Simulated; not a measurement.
**Lu2CF2 (model structure) sheet: optical absorption**

A sheet has no bulk dielectric constant, so the results for Lu2CF2 (model structure) are given per area. The structure is a model built here, which may or may not match a known phase.

Method: DFT, PBE, plane-wave PAW, default files, scalar-relativistic, independent-particle optical response without local fields.

## (1) The structure

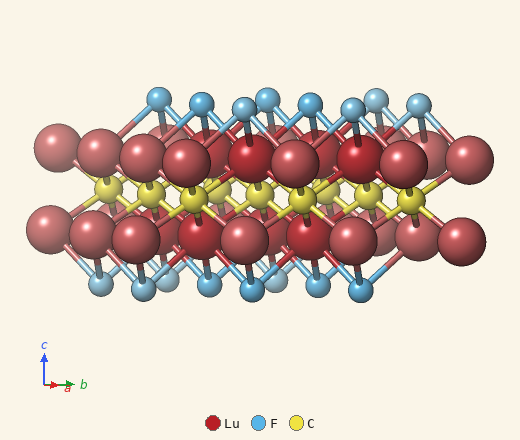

The starting structure, seen from the side, with the c axis up (lutetium red, fluorine blue, carbon yellow). 2×2×1 cells are drawn. Some periodic images of atoms are drawn too.

The cell holds 5 atoms: 2 Lu, 2 F and 1 C. Its edges and angles: a = 3.143 Å, b = 3.143 Å, c = 34.341 Å, α = 90.0°, β = 90.0°, γ = 60.0°. All Cl replaced by F in a single layer of Lu2CCl2. Vacuum lies along c. The height across the vacuum is the one that the program set for its solve, not the one typed.

## (2) Relaxation

The structure was built or cut out here, so it is relaxed before any spectrum is computed.

This step: DFT, PBE, plane-wave PAW, default files, scalar-relativistic, relaxation.

input.yaml

```yaml
crystal:
  lattice:
    - [3.14258269, 0.0, 0.0]
    - [1.57129134, 2.72155644, 0.0]
    - [0.0, 0.0, 22.01544177]
  atoms:
    - { symbol: Lu, position: [0.66666667, 0.66666667, 0.55127201] }
    - { symbol: Lu, position: [0.33333333, 0.33333333, 0.44872799] }
    - { symbol: F, position: [0.66666667, 0.66666667, 0.38030197] }
    - { symbol: F, position: [0.33333333, 0.33333333, 0.61969803] }
    - { symbol: C, position: [0.0, 0.0, 0.5] }
  periodic: [true, true, false]
kpoints:
  mp_grid: { grid: [10, 10, 1] }
scf:
  occupations: { method: fermi_dirac, width: 0.05 }
hamiltonian:
  xc: pbe
  pseudopotentials: { kind: paw }
output:
  forces: true
  stress: true
relax:
  f_tol: 0.02
  max_steps: 50
  cell: {}
```

Command:

```bash
$ dft run input.yaml --threads 4 --pin off --max-ram 8192MiB --backend cpu --events-out ev --progress --plain --runs-dir out
```

Numbers of over 12 decimals in the logs are rounded to 6 here.

Output:

```text
Warning: crystal.periodic: the lattice vector that does not repeat stood 0.000° off the slab's normal, 22.015 Å along it as the deck builds it. The run solves the slab on a vector along the normal, 34.341 Å long, with every atom where it was (on the deck's vector they left 16.75 Å outside them, and the widest stretch free of ions among them is 1.51 Å). A fractional position that the run reports is one of the run's ce [...]
crystal.periodic: the lattice vector that does not repeat stood 0.000° off the slab's normal, 22.015 Å along it as the deck builds it. The run solves the slab on a vector along the normal, 34.341 Å long, with every atom where it was (on the deck's vector they left 16.75 Å outside them, and the widest stretch free of ions among them is 1.51 Å). A fractional position that the run reports is one of the run's cell, which [...]
Engine: dft, x86_64-unknown-linux-gnu
Pseudopotentials: kind: paw
Pseudopotential: Lu, paw, valence charge 25, recommended cutoff 420 eV (normal), Lu.paw
Pseudopotential: F, paw, valence charge 7, recommended cutoff 420 eV (normal), F.paw
Pseudopotential: C, paw, valence charge 4, recommended cutoff 420 eV (normal), C.paw
Functional definition: PBE
  parameter kappa = 0.804
  parameter beta = 0.066725
  exchange = pbe_x(kappa = kappa, mu = beta*pi^2/3)
  correlation = pbe_c(beta = beta)
Crystal: 5 atoms, lattice volume = 293.707 Å³
Basis set: ecut = 420 eV, 5683 PW (Γ), exchange–correlation on 48×48×480 points (8 copies of the dense FFT grid, shifted against one another)
Bands: 41, of which v1, the nominal top of the filled ones, is band 34 counted from 1 (33 counted from 0)
Symmetry: 12 space group operations
Space group: P-3m1 (ITA 164), of the structure as read, at distance tolerance 6.6e-5 Å
k-points: 14 of 100
Non-local potential: Lu, projectors of the file, l = 0: 3, l = 1: 2, l = 2: 2, l = 3: 3
Non-local potential: F, projectors of the file, l = 0: 2, l = 1: 2, l = 2: 1
Non-local potential: C, projectors of the file, l = 0: 2, l = 1: 2, l = 2: 1
PAW form: soft (Blöchl's): semilocal exchange-correlation on the pseudo side does not see the compensation charge
PAW one-centre angular grid: Lu, 590 points (default); XC on 64 Gauss nodes
PAW one-centre angular grid: F, 110 points (default); XC on 64 Gauss nodes
PAW one-centre angular grid: C, 110 points (default); XC on 64 Gauss nodes
Initial density: superposition of atomic densities (neutral atoms: chi_scale 0, normalization atom), corrected by the library's trained network
Initial wavefunctions: pseudopotential atomic-orbital guess
Functional: x = pbe(κ = 0.804, μ = 0.219515), c = pbe(β = 0.066725)
SCF iter   1: F=—  HF=-31335.353735 eV  |F-HF|=—  |Δ(HF+E_count)|=         —  Δρ=4.41e-3  dr2=1.51e-1  ethr=1.77e-3  ⟨swp⟩=12.3  Hψ=3980  notcnv=0  defer=7
preconditioner: auto → Resta (q_TF=auto, 2.138 Å⁻¹)  ε∞=2.4  [insulator: Δε(μ)=0.853 eV  Ē_g=14.529 eV  σ=0.050 eV  W_gap=1.00  n_scr=22 (ndim 8)  ℏωp=17.3 eV  f_vac=0.782  D(μ)=0.00/eV (n_scr^D=0)  ε∞_Penn≈2.4  vacuum switching on, ρ_ref=1.5e-2 e/Å³]
SCF iter   2: F=—  HF=-31335.328131 eV  |F-HF|=—  |Δ(HF+E_count)|=   2.56e-2  Δρ=3.38e-3  dr2=2.06e-2  ethr=2.22e-4  ⟨swp⟩=5.7  Hψ=1655  notcnv=0  defer=27
SCF iter   3: F=—  HF=-31335.324395 eV  |F-HF|=—  |Δ(HF+E_count)|=   3.74e-3  Δρ=1.00e-3  dr2=3.58e-3  ethr=3.02e-5  ⟨swp⟩=3.4  Hψ=1469  notcnv=0  defer=27
SCF iter   4: F=—  HF=-31335.323826 eV  |F-HF|=—  |Δ(HF+E_count)|=   5.70e-4  Δρ=5.12e-4  dr2=7.00e-4  ethr=5.26e-6  ⟨swp⟩=2.7  Hψ=1195  notcnv=0  defer=27
SCF iter   5: F=—  HF=-31335.323654 eV  |F-HF|=—  |Δ(HF+E_count)|=   1.72e-4  Δρ=1.68e-4  dr2=5.54e-5  ethr=1.03e-6  ⟨swp⟩=3.9  Hψ=1659  notcnv=0  defer=27
SCF iter   6: F=—  HF=-31335.323535 eV  |F-HF|=—  |Δ(HF+E_count)|=   1.19e-4  Δρ=9.66e-5  dr2=1.27e-5  ethr=8.15e-8  ⟨swp⟩=3.8  Hψ=1614  notcnv=0  defer=27
SCF iter   7: F=—  HF=-31335.323537 eV  |F-HF|=—  |Δ(HF+E_count)|=   2.30e-6  Δρ=3.01e-5  dr2=2.03e-6  ethr=1.87e-8  ⟨swp⟩=3.3  Hψ=1312  notcnv=0  defer=27
SCF iter   8: F=—  HF=-31335.323537 eV  |F-HF|=—  |Δ(HF+E_count)|=   1.67e-7  Δρ=8.95e-6  dr2=2.02e-7  ethr=2.99e-9  ⟨swp⟩=2.8  Hψ=955  notcnv=0  defer=27
SCF iter   9: F=-31335.323538 eV  HF=-31335.323538 eV  |F-HF|=3.02e-8  |Δ(HF+E_count)|=   5.50e-7  Δρ=1.73e-6  dr2=5.82e-9  ethr=1.47e-10  ⟨swp⟩=8.7  Hψ=3762  notcnv=0
SCF 1 converged in 9 iterations: F = -31335.323538 eV  dr2 = 5.82e-9
  greatest PAW one-centre occupation: 0.998 electrons in one spin orbital (limit 2), on the Lu atom at site 1 (counted from 0), in its partial waves of l = 0
relax step   1: F+E_penalty+E_count = -31335.32353785 eV  Δ(F+E_penalty+E_count) = +0.000e0 eV  max|allowed force component| = 9.220e0 eV/Å  Δτ_max = 0.0000 Å  P = +35.399 N/m  Ω = 293.707 Å³  fix = [c, alpha, beta]  reactions: c +0.000 N/m  (9 SCF iters, dr2 threshold 1.00e-7 eV, accepted)
Crystal: 5 atoms, lattice volume = 301.238 Å³
Basis set: ecut = 420 eV, 5911 PW (Γ), exchange–correlation on 48×48×480 points (8 copies of the dense FFT grid, shifted against one another)
Initial density: handed on by an earlier stage of this run
Initial wavefunctions: those handed on with the density
iter 1 solved again at ethr=1.09e-3 eV; its pass at ethr=3.10e-3 eV (dr2=7.39e-1 eV) is discarded
SCF iter   1: F=—  HF=-31337.842649 eV  |F-HF|=—  |Δ(HF+E_count)|=         —  Δρ=1.46e-2  dr2=7.41e-1  ethr=1.09e-3  ⟨swp⟩=2.0  Hψ=4885  notcnv=0
preconditioner: auto → LDOS  [insulator: Δε(μ)=0.125 eV  Ē_g=14.783 eV  σ=0.050 eV  W_gap=0.53  n_scr=22 (ndim 8)  ℏωp=17.1 eV  f_vac=0.777  D(μ)=0.63/eV (n_scr^D=6)  ε∞_Penn≈2.3  β→1.0]
SCF iter   2: F=—  HF=-31337.768737 eV  |F-HF|=—  |Δ(HF+E_count)|=   7.39e-2  Δρ=9.20e-3  dr2=2.89e-1  ethr=1.09e-3  ⟨swp⟩=7.4  Hψ=2222  notcnv=0  defer=20
preconditioner: auto → Resta (q_TF=auto, 2.129 Å⁻¹)  ε∞=2.5  [insulator: Δε(μ)=0.485 eV  Ē_g=14.113 eV  σ=0.050 eV  W_gap=0.98  n_scr=22 (ndim 8)  ℏωp=17.1 eV  f_vac=0.783  D(μ)=0.03/eV (n_scr^D=0)  ε∞_Penn≈2.5  vacuum switching on, ρ_ref=1.4e-2 e/Å³  β→0.5]
SCF iter   3: F=—  HF=-31337.655777 eV  |F-HF|=—  |Δ(HF+E_count)|=   1.13e-1  Δρ=2.66e-3  dr2=1.43e-2  ethr=4.25e-4  ⟨swp⟩=5.4  Hψ=1792  notcnv=0  defer=21
SCF iter   4: F=—  HF=-31337.642124 eV  |F-HF|=—  |Δ(HF+E_count)|=   1.37e-2  Δρ=1.23e-3  dr2=2.38e-3  ethr=2.10e-5  ⟨swp⟩=4.1  Hψ=1959  notcnv=0  defer=21
SCF iter   5: F=—  HF=-31337.642983 eV  |F-HF|=—  |Δ(HF+E_count)|=   8.59e-4  Δρ=2.62e-4  dr2=1.35e-4  ethr=3.51e-6  ⟨swp⟩=3.0  Hψ=1286  notcnv=0  defer=21
[...]
SCF iter   7: F=—  HF=-31338.389140 eV  |F-HF|=—  |Δ(HF+E_count)|=   3.41e-6  Δρ=2.49e-5  dr2=1.64e-6  ethr=2.83e-8  ⟨swp⟩=2.6  Hψ=1058  notcnv=0  defer=21
SCF iter   8: F=-31338.389141 eV  HF=-31338.389141 eV  |F-HF|=1.96e-7  |Δ(HF+E_count)|=   9.16e-7  Δρ=7.50e-6  dr2=1.25e-7  ethr=7.35e-10  ⟨swp⟩=7.9  Hψ=3616  notcnv=0
SCF 3 converged in 8 iterations: F = -31338.389141 eV  dr2 = 1.25e-7
relax step   3: F+E_penalty+E_count = -31338.38914108 eV  Δ(F+E_penalty+E_count) = -7.462e-1 eV  max|allowed force component| = 5.715e-1 eV/Å  Δτ_max = 0.1296 Å  P = +10.424 N/m  Ω = 330.911 Å³  energy of the carried Pulay correction = -2.718e-2 eV  fix = [c, alpha, beta]  reactions: c +0.000 N/m  (8 SCF iters, dr2 threshold 5.00e-7 eV, accepted)
[... from here on, the SCF cycles and remarks between the steps are left out ...]
relax step   4: F+E_penalty+E_count = -31338.59826229 eV  Δ(F+E_penalty+E_count) = -2.091e-1 eV  max|allowed force component| = 1.781e-1 eV/Å  Δτ_max = 0.0213 Å  P = +1.631 N/m  Ω = 348.943 Å³  energy of the carried Pulay correction = -3.923e-2 eV  fix = [c, alpha, beta]  reactions: c +0.000 N/m  (8 SCF iters, dr2 threshold 5.00e-7 eV, accepted)
relax step   5: F+E_penalty+E_count = -31338.60629689 eV  Δ(F+E_penalty+E_count) = -8.035e-3 eV  max|allowed force component| = 2.090e-2 eV/Å  Δτ_max = 0.0238 Å  P = +0.167 N/m  Ω = 351.477 Å³  energy of the carried Pulay correction = -4.087e-2 eV  fix = [c, alpha, beta]  reactions: c +0.000 N/m  (7 SCF iters, dr2 threshold 5.00e-7 eV, accepted)
relax step   6: F+E_penalty+E_count = -31338.60621995 eV  Δ(F+E_penalty+E_count) = +7.694e-5 eV  max|allowed force component| = 1.038e-3 eV/Å  Δτ_max = 0.0030 Å  P = +0.001 N/m  Ω = 351.764 Å³  energy of the carried Pulay correction = -4.105e-2 eV  fix = [c, alpha, beta]  reactions: c +0.000 N/m  (6 SCF iters, dr2 threshold 3.00e-8 eV, accepted)
relax step   7: F+E_penalty+E_count = -31338.74578615 eV  Δ(F+E_penalty+E_count) = -1.396e-1 eV  max|allowed force component| = 1.420e-2 eV/Å  Δτ_max = 0.0000 Å  P = +2.288 N/m  Ω = 351.764 Å³  fix = [c, alpha, beta]  reactions: c +0.000 N/m  stress off target by 2.29e0 N/m on what of the cell is left free  SCF on the basis re-selected at this cell (its energy is not comparable with the rows above)  (10 SCF iters)
relax step   8: F+E_penalty+E_count = -31338.75839769 eV  Δ(F+E_penalty+E_count) = -1.261e-2 eV  max|allowed force component| = 2.092e-2 eV/Å  Δτ_max = 0.0214 Å  P = +0.388 N/m  Ω = 358.635 Å³  energy of the carried Pulay correction = -4.161e-3 eV  fix = [c, alpha, beta]  reactions: c +0.000 N/m  (7 SCF iters, dr2 threshold 5.00e-7 eV, accepted)
relax step   9: F+E_penalty+E_count = -31338.75789509 eV  Δ(F+E_penalty+E_count) = +5.026e-4 eV  max|allowed force component| = 2.154e-2 eV/Å  Δτ_max = 0.0031 Å  P = -0.021 N/m  Ω = 360.108 Å³  energy of the carried Pulay correction = -5.147e-3 eV  fix = [c, alpha, beta]  reactions: c -0.000 N/m  (6 SCF iters, dr2 threshold 1.62e-7 eV, accepted)
relax step  10: F+E_penalty+E_count = -31338.75796800 eV  Δ(F+E_penalty+E_count) = -7.291e-5 eV  max|allowed force component| = 5.924e-4 eV/Å  Δτ_max = 0.0009 Å  P = +0.003 N/m  Ω = 360.030 Å³  energy of the carried Pulay correction = -5.093e-3 eV  fix = [c, alpha, beta]  reactions: c +0.000 N/m  (5 SCF iters, dr2 threshold 2.90e-8 eV, accepted)
iter 1 solved again at ethr=1.12e-6 eV; its pass at ethr=3.10e-3 eV (dr2=7.65e-4 eV) is discarded
SCF iter   1: F=—  HF=-31338.762521 eV  |F-HF|=—  |Δ(HF+E_count)|=         —  Δρ=1.02e-4  dr2=4.84e-6  ethr=1.12e-6  ⟨swp⟩=4.8  Hψ=5798  notcnv=0
preconditioner: auto → Resta (q_TF=auto, 2.067 Å⁻¹)  ε∞=2.2  [insulator: Δε(μ)=1.170 eV  Ē_g=14.103 eV  σ=0.050 eV  W_gap=1.00  n_scr=22 (ndim 8)  ℏωp=15.7 eV  f_vac=0.788  D(μ)=0.00/eV (n_scr^D=0)  ε∞_Penn≈2.2  vacuum switching on, ρ_ref=1.4e-2 e/Å³]
SCF iter   2: F=—  HF=-31338.763049 eV  |F-HF|=—  |Δ(HF+E_count)|=   5.28e-4  Δρ=4.70e-5  dr2=1.65e-6  ethr=7.11e-9  ⟨swp⟩=3.9  Hψ=1702  notcnv=0
SCF iter   3: F=—  HF=-31338.763218 eV  |F-HF|=—  |Δ(HF+E_count)|=   1.69e-4  Δρ=2.33e-5  dr2=2.81e-7  ethr=2.43e-9  ⟨swp⟩=3.2  Hψ=1412  notcnv=0
SCF iter   4: F=—  HF=-31338.763297 eV  |F-HF|=—  |Δ(HF+E_count)|=   7.91e-5  Δρ=4.04e-6  dr2=1.62e-8  ethr=4.13e-10  ⟨swp⟩=4.2  Hψ=1831  notcnv=0
SCF iter   5: F=—  HF=-31338.763302 eV  |F-HF|=—  |Δ(HF+E_count)|=   4.20e-6  Δρ=1.41e-6  dr2=2.58e-9  ethr=2.38e-11  ⟨swp⟩=3.2  Hψ=1441  notcnv=0
SCF iter   6: F=—  HF=-31338.763302 eV  |F-HF|=—  |Δ(HF+E_count)|=   4.69e-7  Δρ=7.91e-7  dr2=2.21e-9  ethr=3.79e-12  ⟨swp⟩=3.1  Hψ=1318  notcnv=0
SCF iter   7: F=—  HF=-31338.763302 eV  |F-HF|=—  |Δ(HF+E_count)|=   5.43e-8  Δρ=2.32e-7  dr2=1.03e-10  ethr=3.25e-12  ⟨swp⟩=2.4  Hψ=932  notcnv=0
SCF iter   8: F=-31338.763302 eV  HF=-31338.763302 eV  |F-HF|=3.85e-9  |Δ(HF+E_count)|=   2.22e-9  Δρ=4.11e-8  dr2=2.98e-12  ethr=1.00e-12  ⟨swp⟩=11.3  Hψ=4854  notcnv=0
SCF 11 converged in 8 iterations: F = -31338.763302 eV  dr2 = 2.98e-12
relax step  11: F+E_penalty+E_count = -31338.76330208 eV  Δ(F+E_penalty+E_count) = -5.334e-3 eV  max|allowed force component| = 4.834e-4 eV/Å  Δτ_max = 0.0000 Å  P = +0.039 N/m  Ω = 360.030 Å³  fix = [c, alpha, beta]  reactions: c +0.000 N/m  stress off target by 3.89e-2 N/m on what of the cell is left free  SCF on the basis re-selected at this cell (its energy is not comparable with the rows above)  (8 SCF iters)
basis re-selected at this cell: Δ(F+E_penalty+E_count) = -5.334e-3 eV, ΔP = +0.036 N/m vs the last step (what re-selecting the basis moved, of the pressure what is left beyond the Pulay correction that the steps carried, after the strain that the cell walked since its last selection, with what the two solves' SCF thresholds leave and, on support functions, any second-order correction that the steps lacked; it is no m [...]
SCF converged after 8 iterations
Free energy (F): -31338.763302 eV
Harris-Foulkes:  -31338.763302 eV  (|F-HF|=3.85e-9)
Internal energy: -31338.763301 eV  (E = F + TS)
E sigma→0 (E₀):  -31338.763302 eV
Entropy (-TS):   -0.000001 eV (-0.000 meV/atom)
Fermi energy:    -3.850669 eV
--- Per-component energies (eV) ---
  E_band       = -1127.636422
  E_kinetic    = 1341.595147
  E_local      = -280356.571203  (includes V_loc(G=0)·N_el)
  E_nonlocal   = 1325.363650
  E_hartree    = 138389.615699
  E_xc         = -647.136286
  E_vxc        = -784.765895  (∫ρ·V_xc dr)
  E_paw        = -15247.765139  (= ΣΔE_a)
  E_vpaw       = 567.506082  (= ΣTr[D̂ρ^β])
  E_aug_tail   = 0.004240  (compensation charges beyond the density's cutoff)
  E_ewald      = 123856.130591
  E_smearing   = -0.000001  (= −TS)
  E_closure    = 0.000000  (closes the sum)
  Σ components = -31338.763302   (vs F -31338.763302, Δ=0.00e0)
--- Forces (eV/Å), atoms counted from 1 ---
  atom   1  Lu    -0.00000000     0.00000000    -0.00048337
  atom   2  Lu     0.00000000    -0.00000000     0.00048337
  atom   3  F      0.00000000    -0.00000000     0.00015298
  atom   4  F     -0.00000000     0.00000000    -0.00015298
  atom   5  C      0.00000000     0.00000000     0.00000000
  max |Σ_I F_I| component: 3.47e-18 eV/Å
--- 2D stress c σ (N/m, compression-positive) ---
        0.038940      -0.000000      -0.000000
       -0.000000       0.038940      -0.000000
       -0.000000      -0.000000       0.000000
  P = ½ c Tr σ = 0.0389 N/m
--- Relaxed structure (9 steps of the walk, 9 accepted, 2 SCFs on fresh bases) ---
  F+E_penalty+E_count = -31338.76330208 eV   max|allowed force component| = 4.834e-4 eV/Å   (the final SCF, on the basis selected at the relaxed cell)
  cell:  # Å, volume = 360.0299 Å³
    - [3.479354, 3.196106835022255e-9, 0]
    - [1.739677, 3.013209, 0]
    - [0, 0, 34.340820]
  atoms:
    - { symbol: Lu, position: [0.666667, 0.666667, 0.359029] }
    - { symbol: Lu, position: [0.333333, 0.333333, 0.282058] }
    - { symbol: F, position: [0.666667, 0.666667, 0.247349] }
    - { symbol: F, position: [0.333333, 0.333333, 0.393737] }
    - { symbol: C, position: [0, 0, 0.320543] }
```

The job ended after 20 s (4 threads of Intel Xeon 6975P-C (Granite Rapids), shared host; peak memory 0.84 GiB; 72 s of CPU time).

With the open boundary the program solves in a cell lengthened to 34.3 Å along the normal; volumes below are of that cell.

Step by step:

| step | energy less that of the first step (eV) | largest force component (eV/Å) | volume (Å³) |
| --- | --- | --- | --- |
| 1 | 0.0000 | 9.2200 | 293.71 |
| 2 | -2.3194 | 0.9622 | 301.24 |
| 3 | -3.0656 | 0.5715 | 330.91 |
| 4 | -3.2747 | 0.1781 | 348.94 |
| 5 | -3.2828 | 0.0209 | 351.48 |
| 6 | -3.2827 | 0.0010 | 351.76 |
| 7* | -3.4222 | 0.0142 | 351.76 |
| 8 | -3.4349 | 0.0209 | 358.63 |
| 9 | -3.4344 | 0.0215 | 360.11 |
| 10 | -3.4344 | 0.0006 | 360.03 |
| 11* | -3.4398 | 0.0005 | 360.03 |

Relaxation steps marked * repeat the geometry before them on a plane-wave basis chosen anew for their cell, so energy and pressure can jump there.

Forces are held to the 12 operations that the run works with; a distortion that breaks them can't arise in this run.

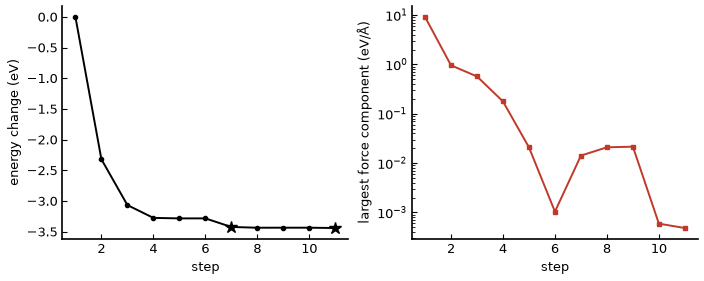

Energy and largest force along the relaxation. Stars mark steps on a basis chosen anew.

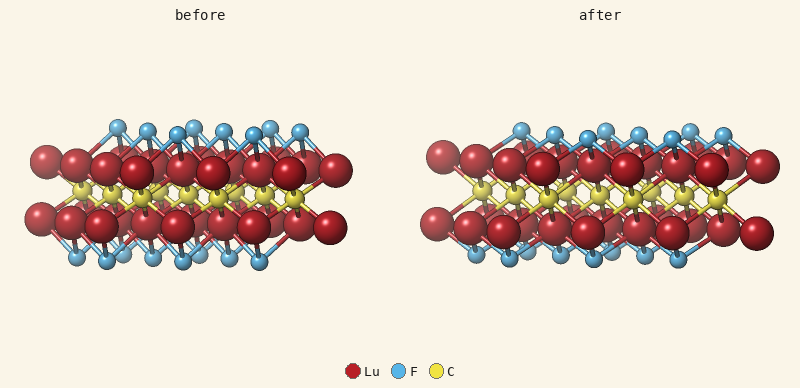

The structure before and after the relaxation, drawn at the same scale.

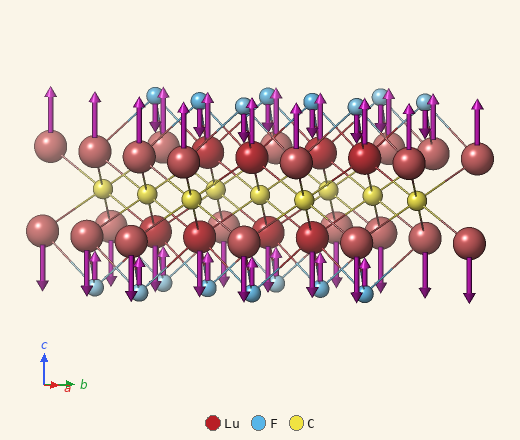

Displacements in the relaxation, exaggerated, measured against the changing cell; the longest in the cell stands for 0.19 Å. 2×2×1 cells are drawn. Some periodic images of atoms are drawn too.

| cell as run | before | after | change |
| --- | --- | --- | --- |
| a (Å) | 3.143 | 3.479 | +10.7 % |
| b (Å) | 3.143 | 3.479 | +10.7 % |

The atoms that moved most (Å, along periodic axes as changes of fractional coordinates times the final cell, across vacuum about the mean position):

| atom | dx | dy | dz | length |
| --- | --- | --- | --- | --- |
| Lu2 | 0.000 | 0.000 | -0.193 | 0.193 |
| Lu1 | 0.000 | 0.000 | 0.193 | 0.193 |
| F4 | 0.000 | 0.000 | -0.122 | 0.122 |
| F3 | 0.000 | 0.000 | 0.122 | 0.122 |

Final coordinates:

```xyz
5
Lattice="3.4794 0.0000 0.0000 1.7397 3.0132 0.0000 0.0000 0.0000 34.3408" Properties=species:S:1:pos:R:3
Lu    3.4794    2.0088   12.3294
Lu    1.7397    1.0044    9.6861
F     3.4794    2.0088    8.4942
F     1.7397    1.0044   13.5213
C     0.0000    0.0000   11.0077
```

The relaxation ends with a largest force component of 4.8e-4 eV/Å.

[end of part 1 of 2]

[Logs are printed without paths, hosts, clocks, repeated set-up lines and the standing remarks that a program may print on its own settings, such as how far it seeks lower states.]

[Hosts, paths, dates, database ids (printed as entryN), source tags and the programs' standing remarks are cut or masked in the printed files.]
